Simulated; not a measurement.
# Counting the atoms in a cell of CaPd₂Ge₂

CaPd₂Ge₂ (space group I4/mmm, No. 139); a = 4.304 Å and c = 10.123 Å. Cell and atoms were relaxed with r²SCAN.

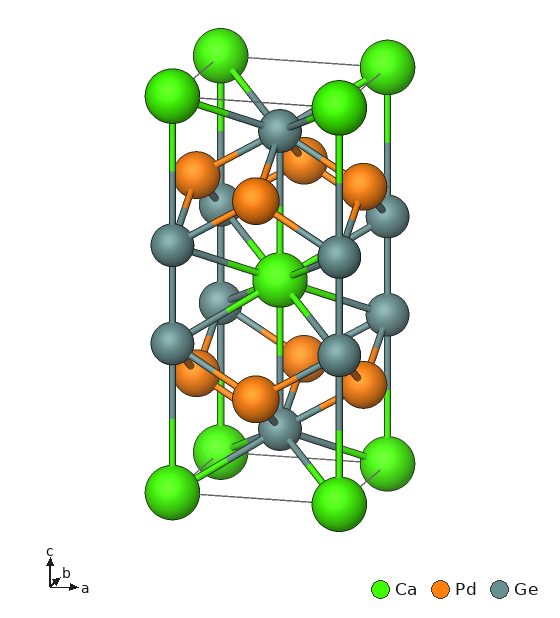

An atom on a face belongs half to this cell, one on an edge a quarter and one at a corner an eighth, since the neighbouring cells share it. That gives:

| element | place | drawn | share of each | atoms |
| --- | --- | --- | --- | --- |
| Ca | at a corner | 8 | 1/8 | 1 |
| Ca | inside | 1 | 1 | 1 |
| Pd | on a face | 8 | 1/2 | 4 |
| Ge | on an edge | 8 | 1/4 | 2 |
| Ge | inside | 2 | 1 | 2 |

So the cell holds 2 Ca, 4 Pd and 4 Ge, which is two formula units of CaPd₂Ge₂.

Its volume is 187.56 Å³ and the atoms in it weigh 796.36 u, so the density is 796.36 × 1.6605 / 187.56 = 7.05 g/cm³.

Cost of the run (cell relaxation, r2SCAN, CaGe2Pd2, 5 atoms, k-mesh 10×10×10, cutoff 500 eV): 42 s of wall time on 4 threads of Arm Neoverse V2, shared host.
